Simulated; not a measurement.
# KMnF3: orbital moments and g values

Aim: the g tensor that the resonance of KMnF3 should show and the anisotropy of its spins, with the hyperfine coupling at the magnetic ion.

Program: an electronic-structure code. Level of theory: DFT, PBE+U, plane-wave PAW, PAW set soft_2, collinear spin, scalar-relativistic. Results are calculated unless marked as measured.

### Step 1. The structure

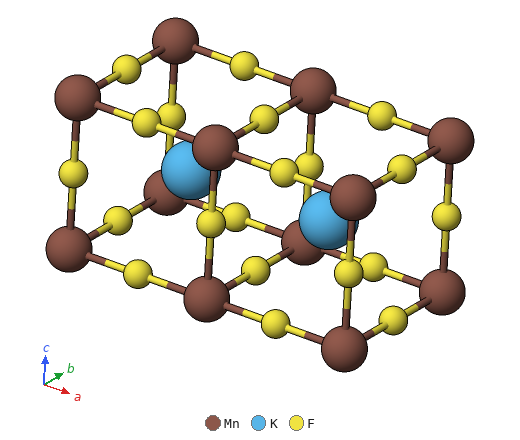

The starting structure, seen from a free direction (manganese brown, potassium blue, fluorine yellow). 2×1×1 cells are drawn. Some periodic images of atoms are drawn too.

The structure is an entry of the Crystallography Open Database, the ideal cubic form, which may be a high-temperature or averaged one.

The primitive cell that is run holds one Mn ion, whose images are parallel to it.

### Step 2. Spin density and spin-orbit coupling

One collinear run gives the spin density, also at the nuclei; a second pass then couples the two spin channels by spin-orbit coupling for several directions of the moment, which gives orbital moments and direction energies. U = 4 eV on Mn is meant to offset the tendency of semilocal functionals to spread the spin.

input.yaml reads:

```yaml
crystal:
  lattice:
    - [4.1893, 0.0, 0.0]
    - [0.0, 4.1893, 0.0]
    - [0.0, 0.0, 4.1893]
  atoms:
    - { symbol: Mn, position: [0.0, 0.0, 0.0], spin: 5.0 }
    - { symbol: K, position: [0.5, 0.5, 0.5] }
    - { symbol: F, position: [0.0, 0.0, 0.5] }
    - { symbol: F, position: [0.0, 0.5, 0.0] }
    - { symbol: F, position: [0.5, 0.0, 0.0] }
magnetization:
  spin_polarized: true
kpoints:
  mp_grid: { grid: [4, 4, 4] }
scf:
  lower_state_search: "off"
  occupations: { method: fermi_dirac, width: 0.01 }
hamiltonian:
  xc: pbe
  hubbard: [{ species: Mn, l: d, u_eff: 4 }]
output:
  efg:
    contact_densities: true
    quadrupole_moments_barn: { Mn: 0.33, K: 0.0603 }
  forces: true
  eigenstates:
    nscf_kmesh: { grid: [4, 4, 4] }
    top_band: c34
    magnetocrystalline_anisotropy:
      directions:
# [... lines on directions and stored grids left out ...]
```

Started as:

```console
> dft run input.yaml --threads 2 --pin off --max-ram 5120MiB --backend cpu --events-out ev --progress --plain --runs-dir out
```

Numbers of over 12 decimals in the logs are rounded to 6 here.

Output:

```text
[...]
Engine: dft, aarch64-unknown-linux-gnu
Pseudopotentials: kind: paw
Pseudopotential: Mn, paw, valence charge 15, recommended cutoff 420 eV (normal), Mn.paw
Pseudopotential: K, paw, valence charge 9, recommended cutoff 420 eV (normal), K.paw
Pseudopotential: F, paw, valence charge 7, recommended cutoff 420 eV (normal), F.paw
Functional definition: PBE
  parameter kappa = 0.804
  parameter beta = 0.066725
  exchange = pbe_x(kappa = kappa, mu = beta*pi^2/3)
  correlation = pbe_c(beta = beta)
Crystal: 5 atoms, lattice volume = 73.523 Å³
Basis set: ecut = 420 eV, 1419 PW (Γ), exchange–correlation on 60×60×60 points (8 copies of the dense FFT grid, shifted against one another)
Bands: 30, of which v1, the nominal top of the filled ones, is band 23 counted from 1 (22 counted from 0)
Symmetry: 48 space group operations
Space group: Pm-3m (ITA 221), of the structure as read, at distance tolerance 4.2e-5 Å
Magnetic group: BNS 221.92 (UNI 1594), of the structure as read, at distance tolerance 4.2e-5 Å
k-points: 10 of 64
Non-local potential: Mn, projectors of the file, l = 0: 3, l = 1: 2, l = 2: 3, l = 3: 1
Non-local potential: K, projectors of the file, l = 0: 3, l = 1: 2, l = 2: 2
Non-local potential: F, projectors of the file, l = 0: 2, l = 1: 2, l = 2: 1
PAW form: soft (Blöchl's): semilocal exchange-correlation on the pseudo side does not see the compensation charge
PAW one-centre angular grid: Mn, 590 points (default); XC on 64 Gauss nodes
PAW one-centre angular grid: K, 110 points (default); XC on 64 Gauss nodes
PAW one-centre angular grid: F, 110 points (default); XC on 64 Gauss nodes
Initial density: superposition of atomic densities (chi_scale 0.1, normalization cell, long waves kept (reshape's long-wave potential 0.00 eV rms))
Starting moments: Σ|m| = 5 μB on 1 of 5 sites
Initial wavefunctions: pseudopotential atomic-orbital guess
Functional: x = pbe(κ = 0.804, μ = 0.219515), c = pbe(β = 0.066725)
SCF iter   1: F=—  HF=-7878.117863 eV  |F-HF|=—  |Δ(HF+E_count)|=         —  Δρ=3.45e-1 (↑1.48e-1 ↓3.45e-1)  dr2=1.67e2  dr2_m=8.36e0  M=3.059 μB ∫|m|=3.059 μB  β_m=0.30  ethr=3.10e-3  ⟨swp⟩=6.4  Hψ=2577  notcnv=0
preconditioner: auto → Kerker (q_TF=auto, 2.514 Å⁻¹)  [metal: Δε(μ)=0.007 eV  Ē_g=13.165 eV  σ=0.010 eV  W_gap=0.16  n_scr=18 (ndim 8)  ℏωp=25.6 eV  f_vac=0.013  D(μ)=27.04/eV (n_scr^D=690)]
spin=Collinear: Kerker preconditioning applied to the charge; magnetization (m = ρ↑ − ρ↓) channel mixes plain (no charge-response kernel on spin).
SCF iter   2: F=—  HF=-7866.231880 eV  |F-HF|=—  |Δ(HF+E_count)|=    1.19e1  Δρ=4.21e-2 (↑4.04e-2 ↓4.21e-2)  dr2=2.69e0  dr2_m=5.52e-2  M=5.000 μB ∫|m|=5.003 μB  β_m=0.30  ethr=3.10e-3  ⟨swp⟩=4.0  Hψ=1623  notcnv=0  defer=41
preconditioner: auto → Resta (q_TF=auto, 2.514 Å⁻¹)  ε∞=3.7  [insulator: Δε(μ)=2.122 eV  Ē_g=15.460 eV  σ=0.010 eV  W_gap=1.00  n_scr=18 (ndim 8)  ℏωp=25.6 eV  f_vac=0.009  D(μ)=0.00/eV (n_scr^D=0)  ε∞_Penn≈3.7]
spin=Collinear: Resta preconditioning applied to the charge; magnetization (m = ρ↑ − ρ↓) channel mixes plain (no charge-response kernel on spin).
SCF iter   3: F=—  HF=-7865.642747 eV  |F-HF|=—  |Δ(HF+E_count)|=   5.89e-1  Δρ=2.50e-2 (↑2.18e-2 ↓2.50e-2)  dr2=1.02e0  dr2_m=4.59e-2  M=5.000 μB ∫|m|=5.003 μB  β_m=0.30  ethr=3.10e-3  ⟨swp⟩=2.6  Hψ=1235  notcnv=0  defer=37
Mixer restart at iter 3: flushing history
spin-set hold released at iteration 3 (the charge has settled, or the pull on large starting moments outlasts its swing): the magnetisation degrees of freedom join the quasi-Newton model from the next iteration; the mixer history was flushed
SCF iter   4: F=—  HF=-7865.547851 eV  |F-HF|=—  |Δ(HF+E_count)|=   9.49e-2  Δρ=1.56e-2 (↑1.37e-2 ↓1.56e-2)  dr2=4.77e-1  dr2_m=3.42e-2  M=5.000 μB ∫|m|=5.004 μB  β_m=0.53  ethr=2.27e-3  ⟨swp⟩=2.6  Hψ=949  notcnv=0  defer=39
SCF iter   5: F=—  HF=-7865.608349 eV  |F-HF|=—  |Δ(HF+E_count)|=   6.05e-2  Δρ=5.57e-3 (↑4.41e-3 ↓5.57e-3)  dr2=6.28e-2  dr2_m=1.90e-3  M=5.000 μB ∫|m|=5.004 μB  β_m=0.64  ethr=1.06e-3  ⟨swp⟩=3.0  Hψ=1277  notcnv=0  defer=37
SCF iter   6: F=—  HF=-7865.627952 eV  |F-HF|=—  |Δ(HF+E_count)|=   1.96e-2  Δρ=2.01e-3 (↑2.01e-3 ↓1.66e-3)  dr2=7.20e-3  dr2_m=1.11e-4  M=5.000 μB ∫|m|=5.004 μB  β_m=0.77  ethr=1.40e-4  ⟨swp⟩=3.0  Hψ=1174  notcnv=0  defer=37
SCF iter   7: F=—  HF=-7865.629030 eV  |F-HF|=—  |Δ(HF+E_count)|=   1.08e-3  Δρ=9.69e-4 (↑9.69e-4 ↓8.52e-4)  dr2=1.44e-3  dr2_m=4.48e-5  M=5.000 μB ∫|m|=5.004 μB  β_m=0.69  ethr=1.60e-5  ⟨swp⟩=3.1  Hψ=1012  notcnv=0  defer=37
SCF iter   8: F=—  HF=-7865.628958 eV  |F-HF|=—  |Δ(HF+E_count)|=   7.15e-5  Δρ=2.30e-4 (↑2.30e-4 ↓1.99e-4)  dr2=1.16e-4  dr2_m=9.38e-7  M=5.000 μB ∫|m|=5.004 μB  β_m=0.85  ethr=3.20e-6  ⟨swp⟩=2.2  Hψ=1027  notcnv=0  defer=37
SCF iter   9: F=—  HF=-7865.629091 eV  |F-HF|=—  |Δ(HF+E_count)|=   1.33e-4  Δρ=3.28e-5 (↑3.28e-5 ↓2.80e-5)  dr2=1.30e-6  dr2_m=2.91e-7  M=5.000 μB ∫|m|=5.004 μB  β_m=0.90  ethr=2.57e-7  ⟨swp⟩=2.2  Hψ=1086  notcnv=0  defer=37
SCF iter  10: F=—  HF=-7865.629109 eV  |F-HF|=—  |Δ(HF+E_count)|=   1.74e-5  Δρ=1.38e-5 (↑1.38e-5 ↓4.81e-6)  dr2=9.71e-8  dr2_m=2.53e-8  M=5.000 μB ∫|m|=5.004 μB  β_m=0.95  ethr=2.22e-10  ⟨swp⟩=11.2  Hψ=4298  notcnv=0
SCF iter  11: F=-7865.629109 eV  HF=-7865.629109 eV  |F-HF|=4.62e-9  |Δ(HF+E_count)|=   1.14e-7  Δρ=9.01e-7 (↑9.01e-7 ↓7.86e-7)  dr2=1.33e-9  dr2_m=4.94e-11  M=5.000 μB ∫|m|=5.004 μB  ethr=2.16e-10  ⟨swp⟩=5.4  Hψ=3286  notcnv=0
SCF 1 converged in 11 iterations: F = -7865.629109 eV  dr2 = 1.33e-9
  greatest PAW one-centre occupation: 1.005 electrons in one spin orbital (limit 2), on the Mn atom at site 0 (counted from 0), in its partial waves of l = 1
NSCF: frozen V_eff on 10 k-points
Magnetocrystalline anisotropy: 0 of 10 k-points coupled
Magnetocrystalline anisotropy: 10 of 10 k-points coupled
WARN: output.eigenstates.magnetocrystalline_anisotropy: its error can be most of it. The directions' energies differ by 1.10e-7 eV, and taking the induced magnetisation to first order in the spin–orbit coupling leaves an estimated error of 1.76e-7 eV. Compare self-consistent runs with magnetization.spin_orbit
SCF converged after 11 iterations
Magnetization: 5.0000 μB (25.0000 up, 20.0000 down)
Absolute magnetization: 5.0041 μB (∫|ρ↑−ρ↓|, with the PAW one-centre terms)
Spin contamination: 0.0039 ħ² per cell (⟨S²⟩ above its minimum at these occupations)
Per-site moments (μB) at R_I (Å): [(4.217432, 0.864043), (0.000718841, 1.221942), (0.055156, 0.864043), (0.055156, 0.864043), (0.055156, 0.864043)]
Free energy (F): -7865.629109 eV
Harris-Foulkes:  -7865.629109 eV  (|F-HF|=4.62e-9)
Internal energy: -7865.629109 eV  (E = F + TS)
E sigma→0 (E₀):  -7865.629109 eV
Fermi energy:    7.427448 eV
[...]
--- Forces (eV/Å), atoms counted from 1 ---
  atom   1  Mn    -0.00000000    -0.00000000    -0.00000000
  atom   2  K      0.00000000     0.00000000     0.00000000
  atom   3  F      0.00000000     0.00000000     0.00000000
  atom   4  F      0.00000000     0.00000000    -0.00000000
  atom   5  F     -0.00000000    -0.00000000    -0.00000000
  max |Σ_I F_I| component: 3.90e-29 eV/Å
--- PAW observables at the nuclei: V_zz in 10²¹ V/m², potentials from the cell's mean, atoms counted from 1 ---
  atom   1  Mn V_zz =    +0.000000   η = 0.0000   by run symmetry: forbidden   C_q = +0.0000 MHz
            electrostatic potential = -3026.174342 V   contact ρ = 87774.840103 e/Å³   contact ρ_s (e/Å³): all electrons -4.498360, valence +5.384381
  atom   2  K  V_zz =    -0.000000   η = 0.0000   by run symmetry: forbidden   C_q = -0.0000 MHz
            electrostatic potential = -2065.371189 V   contact ρ = 34766.335043 e/Å³   contact ρ_s (e/Å³): all electrons -0.013396, valence -0.012525
  atom   3  F  V_zz =    +6.051083   η = 0.0000   by run symmetry: allowed
            electrostatic potential = -737.204695 V   contact ρ = 3126.859867 e/Å³   contact ρ_s (e/Å³): all electrons +0.936334, valence +1.071780
  atom   4  F  V_zz =    +6.051083   η = 0.0000   by run symmetry: allowed
            electrostatic potential = -737.204695 V   contact ρ = 3126.859867 e/Å³   contact ρ_s (e/Å³): all electrons +0.936334, valence +1.071780
  atom   5  F  V_zz =    +6.051083   η = 0.0000   by run symmetry: allowed
            electrostatic potential = -737.204695 V   contact ρ = 3126.859867 e/Å³   contact ρ_s (e/Å³): all electrons +0.936334, valence +1.071780
--- Band table (eV; the first three rows and the last of 20) ---
[...]
Occupation matrices written to <dir>
```

Elapsed: 67 s, on 2 threads of Arm Neoverse N1, shared host; peak memory 0.41 GiB.

The cell carries 5.00 μB, S = 5/2 on each ion. Mn (atom 1) has 6 F at 2.09 Å round it and 4.22 μB in its sphere.

From the anisotropy table, summed over the spheres:

```
direction  energy (meV)  orbital moment (μB)  on atom 1 (μB)
  [1 0 0]        0.0000               0.0000         -0.0001
  [0 1 0]        0.0000               0.0000         -0.0001
  [0 0 1]        0.0000               0.0000         -0.0001
  [1 1 0]       -0.0001               0.0000         -0.0001
  [1 0 1]       -0.0001               0.0000         -0.0001
  [0 1 1]       -0.0001               0.0000         -0.0001
  [1 1 1]       -0.0001               0.0000         -0.0001
```

With g(n) = 2.0023 + L(n)/S, L and S summed over the cell's ions (S = 5/2), fitted to a symmetric tensor and averaged over the point group, the principal values are:

g = 2.0023, isotropic.

The direction energies per ion, fitted to a tensor and divided by S(S − 1/2), give D = 0.

Contact couplings, A_iso = (4μ₀/3h) μB g_N μN ρ_s(0)/2S, with the ion's S:

```
atom  nucleus  atoms with this value  A_iso (MHz)
   1     ⁵⁵Mn                      1       -147.2
   3      ¹⁹F                      3        116.6
   2      ³⁹K                      1         -0.1
```

The ion's own value rests on core polarisation and comes out too small in this program at this level.

### Step 3. Cost against result

No level is known beforehand to be right for these quantities, so U, numerical settings and the datasets are varied.

Times are on 2 threads of Arm Neoverse N1, shared host.

```
                            run   mesh  time  moment (μB)      g₁      g₂      g₃  D (MHz)  A_iso ⁵⁵Mn (MHz)  A_iso ¹⁹F (MHz)
                  PBE+U Mn 4 eV  4×4×4  67 s         5.00  2.0023  2.0023  2.0023        0            -147.2            116.6
                            PBE  4×4×4  64 s         5.00  2.0027  2.0027  2.0027        0            -139.2            138.4
                  PBE+U Mn 2 eV  4×4×4  65 s         5.00  2.0025  2.0025  2.0025        0            -143.9            126.9
                  PBE+U Mn 6 eV  4×4×4  65 s         5.00  2.0022  2.0022  2.0022        0            -149.5            107.3
PBE+U Mn 4 eV, smearing 0.05 eV  4×4×4  63 s         5.00  2.0023  2.0023  2.0023        0            -147.2            116.6
    PBE+U Mn 4 eV, JTH datasets  4×4×4  46 s         5.00  2.0021  2.0021  2.0021        0            -143.1            115.8
```

### Step 4. A run with a fault

One setting is now spoilt on purpose, to see whether the program objects and how far the results move.

input.yaml, as its differences from that of step 2:

```diff
@@ -17,3 +17,3 @@
   lower_state_search: "off"
-  occupations: { method: fermi_dirac, width: 0.01 }
+  occupations: { method: fermi_dirac, width: 0.4 }
 hamiltonian:
```

Output:

```text
[...]
band count auto-derived: 34 (N_el = 45.0; filled up to band 23; 30 by the electrons, moments and atoms)
[...]
Crystal: 5 atoms, lattice volume = 73.523 Å³
Basis set: ecut = 420 eV, 1419 PW (Γ), exchange–correlation on 60×60×60 points (8 copies of the dense FFT grid, shifted against one another)
Bands: 34, of which v1, the nominal top of the filled ones, is band 23 counted from 1 (22 counted from 0)
[... 1 set-up line as in the run before ...]
[...]
k-points: 10 of 64
[...]
Starting moments: Σ|m| = 5 μB on 1 of 5 sites
[...]
SCF iter   1: F=—  HF=-7880.020929 eV  |F-HF|=—  |Δ(HF+E_count)|=         —  Δρ=3.66e-1 (↑1.61e-1 ↓3.66e-1)  dr2=1.87e2  dr2_m=1.02e1  M=2.225 μB ∫|m|=2.225 μB  β_m=0.30  ethr=3.10e-3  ⟨swp⟩=7.3  Hψ=3008  notcnv=0
[...]
SCF iter  11: F=-7865.632447 eV  HF=-7865.632447 eV  |F-HF|=6.53e-9  |Δ(HF+E_count)|=   9.91e-8  Δρ=9.47e-7 (↑8.51e-7 ↓9.47e-7)  dr2=2.31e-9  dr2_m=1.55e-11  M=4.997 μB ∫|m|=5.000 μB  ethr=2.22e-10  ⟨swp⟩=5.4  Hψ=2630  notcnv=0
SCF 1 converged in 11 iterations: F = -7865.632447 eV  dr2 = 2.31e-9
[...]
NSCF: frozen V_eff on 10 k-points
Magnetocrystalline anisotropy: 0 of 10 k-points coupled
Magnetocrystalline anisotropy: 10 of 10 k-points coupled
[...]
SCF converged after 11 iterations
Magnetization: 4.9966 μB (24.9983 up, 20.0017 down)
Absolute magnetization: 5.0000 μB (∫|ρ↑−ρ↓|, with the PAW one-centre terms)
[...]
Per-site moments (μB) at R_I (Å): [(4.214655, 0.864043), (0.000838056, 1.221942), (0.054708, 0.864043), (0.054708, 0.864043), (0.054708, 0.864043)]
Free energy (F): -7865.632447 eV
[...]
Internal energy: -7865.612160 eV  (E = F + TS)
E sigma→0 (E₀):  -7865.622303 eV
Entropy (-TS):   -0.020288 eV (-4.058 meV/atom)
Fermi energy:    7.805863 eV
[...]
atom   1  Mn V_zz =    +0.000000   η = 0.0000   by run symmetry: forbidden   C_q = +0.0000 MHz
[...]
atom   4  F  V_zz =    +6.096103   η = 0.0000   by run symmetry: allowed
[...]
atom   5  F  V_zz =    +6.096103   η = 0.0000   by run symmetry: allowed
[...]
--- Band table (eV; the first three rows and the last of 20) ---
[...]
Occupation matrices written to <dir>
```

Wall time 63 s (2 threads); peak memory 0.4 GiB.

The run ends with a warning (anisotropy in doubt), and it is unsound (the smearing spills electrons over the gap and shrinks the moment): g averages 2.0023 against 2.0023 and A_iso on Mn (atom 1) is -145.9 MHz against -147.2. The fix: use a width of about 0.01 eV.

### Step 5. Outcome

| Property | Result |
| --- | --- |
| spin | S = 5/2 on Mn (as for Mn²⁺ high-spin d⁵), 6 F at 2.09 Å |
| g | 2.0023 (isotropic) |
| D | 0 |
| A_iso on Mn, atom 1 | -147.2 MHz (⁵⁵Mn) |
| A_iso on F, atom 3 | 116.6 MHz (¹⁹F) |
| A_iso on K, atom 2 | -0.1 MHz (³⁹K), unsettled: -0.1 to -0.1 over the runs |

As a paramagnet of local spins, KMnF3 has S = 5/2 on each ion and g = 2.0023 (isotropic), with D = 0 by symmetry (PBE+U Mn 4 eV); the run puts the contact coupling on Mn at -147 MHz. The shift from the free-electron value is small, as for a half-filled shell without orbital momentum. The mean g shift is +0.000 at U = 0 eV, +0.000 at U = 2 eV, -0.000 at U = 4 eV and -0.000 at U = 6 eV. The run with smearing 0.05 eV moves g by less than 0.0001. Over the levels the principal g values move by up to 0.0005. Other datasets (JTH, at their own cutoff of 1500 eV) move it by 0.0002. Orbital moments are counted in the atomic spheres alone. The contact coupling of a d ion comes from core polarisation, which the runs underestimate, at times by more than half, by the functional and perhaps by the program's treatment of the core; the orbital part of the hyperfine coupling isn't included. The parallel pattern is a device, not a claim about the crystal's order. In it the couplings also hold the fields sent by neighbouring ions, which cancel in part in other patterns, so they aren't those of a dilute ion.

[Logs are printed without paths, hosts, clocks, repeated set-up lines and the standing remarks that a program may print on its own settings, such as how far it seeks lower states.]

[Hosts, paths, dates, database ids (printed as entryN), source tags and the programs' standing remarks are cut or masked in the printed files.]

[A later check with an all-electron program, on Mn²⁺ in one crystal, gave about the same coupling, so for Mn the shortfall against experiment is probably not the program's treatment of the core; other ions were not checked so.]
